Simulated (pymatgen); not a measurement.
# Sr₂ZnMoO₆: X-ray and neutron lines compared

Sr₂ZnMoO₆ in the cubic space group Fm3̄m; a = 7.954 Å. The two patterns below are simulations from the same structure, for Cu Kα radiation (1.5418 Å) and neutrons of 2.0775 Å (without magnetic scattering). The axis Q = 4π sin θ/λ doesn’t depend on the wavelength, so lines of the same planes stand at the same place.

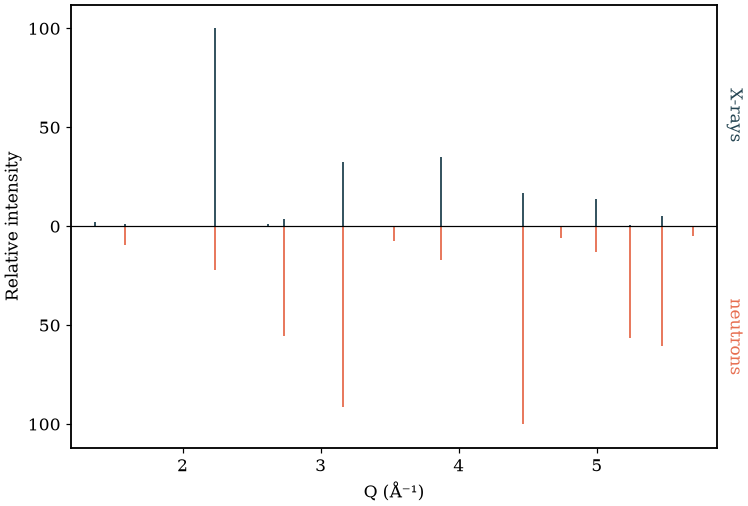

In the range that both cover, (220) (d = 2.812 Å) is the strongest line with X-rays and (440) (d = 1.406 Å) with neutrons. (440) goes from 17 % with X-rays to 100 % with neutrons. (220) goes from 100 % with X-rays to 22 % with neutrons. X-rays scatter from electrons, so Mo with 42 of them outweighs O with 8, and the atoms' scattering falls off towards high Q. Neutrons scatter from nuclei, without such a fall-off, and with scattering lengths that have nothing to do with the number of electrons: 6.7 fm for Mo, 7.0 fm for Sr, 5.7 fm for Zn and 5.8 fm for O. The X-ray pattern was computed with B factors of 0.8 to 1.8 Å², the neutron pattern with B factors of 0.7 to 1.4 Å². Both patterns are scaled to their strongest line in the range shown; lines under about 2 % are missing.

Measured cost of the runs behind these results (pymatgen, Sr2ZnMoO6), all on 1 thread of Arm Neoverse V1, shared host:

| run | wall time |
| --- | --- |
| X-ray powder pattern | 1.6 s |
| neutron powder pattern | 1.6 s |
